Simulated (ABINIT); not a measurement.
# How the atoms sit in SrO

SrO in the cubic space group Fm3̄m, a = 5.147 Å. The picture shows the structure after relaxing cell and atoms with PBE with D3(BJ) dispersion in ABINIT.

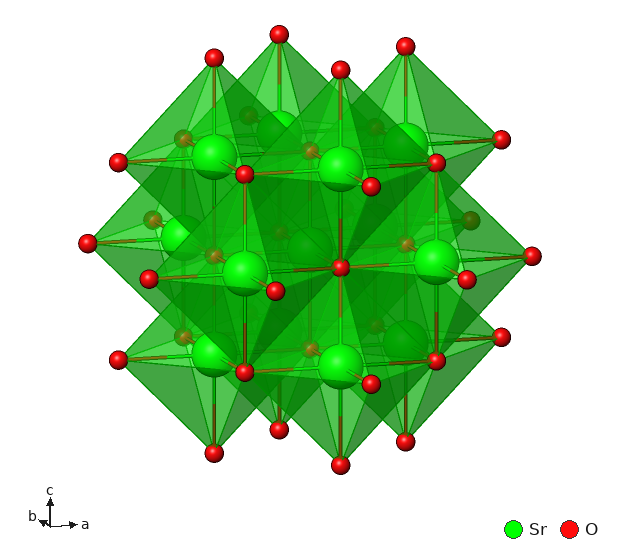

The Sr atoms sit inside the shaded polyhedra. The frame is the conventional cell. Atoms beyond the cell are drawn where they complete the neighbours of those inside.

Around each Sr lie six O, at the corners of a regular octahedron, 2.57 Å away. The SrO₆ octahedra share edges and corners with one another. Each O is bound to six Sr. The bonds link all atoms into one three-dimensional net.

With 4 formula units in a cell of 136.4 Å³ the density is 5.05 g/cm³.

Run time: 7.5 s on 8 MPI ranks of Arm Neoverse V2, shared host (ABINIT, relax cell and atoms, PBE+D3(BJ), SrO, 2 atoms, k-mesh 6×6×6, cutoff 544.2 eV).
